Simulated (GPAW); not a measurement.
## AgBr (Fm-3m): refractive index against wavelength

The refractive index of AgBr (Fm-3m) below the direct gap (2.62 eV on the mesh) is read from one computed spectrum, n = √(Re ε).

Cell: a, b, c = 4.059, 4.059, 4.059 Å (primitive vectors), 2 atoms.

Method: GPAW 26.7.0, PBE, RPA, k-mesh 10×10×10, local fields up to 50 eV, Lorentzian half width 0.15 eV.

Launch of the response step: `OMP_NUM_THREADS=1 python df.py`. The run took 60 s, its band step included, on 1 thread of Arm Neoverse V2, on a shared host.

| wavelength (nm) | photon energy E (eV) | n |
| --- | --- | --- |
| 3000 | 0.413 | 2.4075 |
| 2000 | 0.620 | 2.4164 |
| 1550 | 0.800 | 2.4273 |
| 1310 | 0.946 | 2.4386 |
| 1064 | 1.165 | 2.4598 |
| 850 | 1.459 | 2.4980 |
| 700 | 1.771 | ? |

In the single-oscillator model n² − 1 = E₀E_d/(E₀² − E²), so 1/(n² − 1) = E₀/E_d − E²/(E₀E_d) is linear in E².

Working, on the rows shown:

| x = E² (eV²) | y = 1/(n² − 1) |
| --- | --- |
| 0.170801 | 0.208505 |
| 0.384302 | 0.206655 |
| 0.639837 | 0.204424 |
| 0.895757 | 0.202152 |
| 1.35784 | 0.197996 |
| 2.12762 | 0.19084 |

Means: x̄ = 0.92936, ȳ = 0.20176. Σ(x − x̄)(y − ȳ) = -0.02327, Σ(x − x̄)² = 2.577. Slope = -0.02327 / 2.577 = -0.009029; intercept = ȳ − slope · x̄ = 0.21015. Turned back into n, the line misses the rows shown by at most 0.00057.

Problem. Predict the last column of the withheld row from the fit.

Solution. At x = 3.1372 the line gives y = 0.18183, that is 2.5495. The run gave 2.5550, so the extrapolation is off by 0.0055, 4 % of the range in the table.

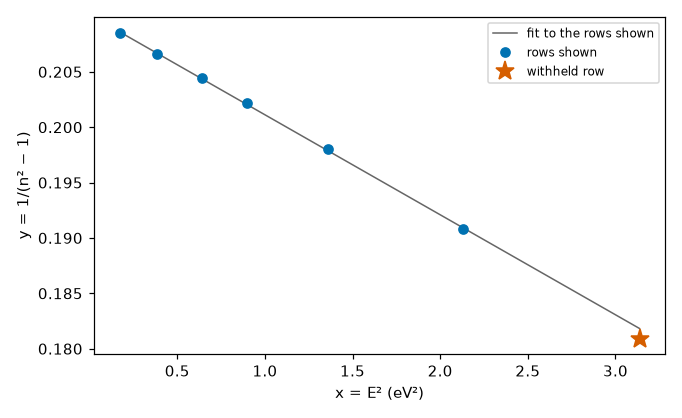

Refitted with all rows, the slope is -0.00929 and the intercept 0.21034. These give E₀ = √(intercept/−slope) = 4.76 eV and E_d = E₀/intercept = 22.6 eV; E₀ is 1.8 times the direct gap. The electronic limit at long wavelengths, without lattice vibrations, is n = √(1 + 1/intercept) = 2.399. The cell comes from an older database entry, whose edges can be off by a per cent or so. Excitons are left out; PBE gaps are as a rule too small. The values come from a sum over the points of one k-mesh and carry its error, which grows as the direct gap shrinks. This version of GPAW has incomplete matrix elements in the optical limit, which can lower ε − 1 by up to a tenth where first-row anions or d states rule. Spin-orbit coupling is left out.
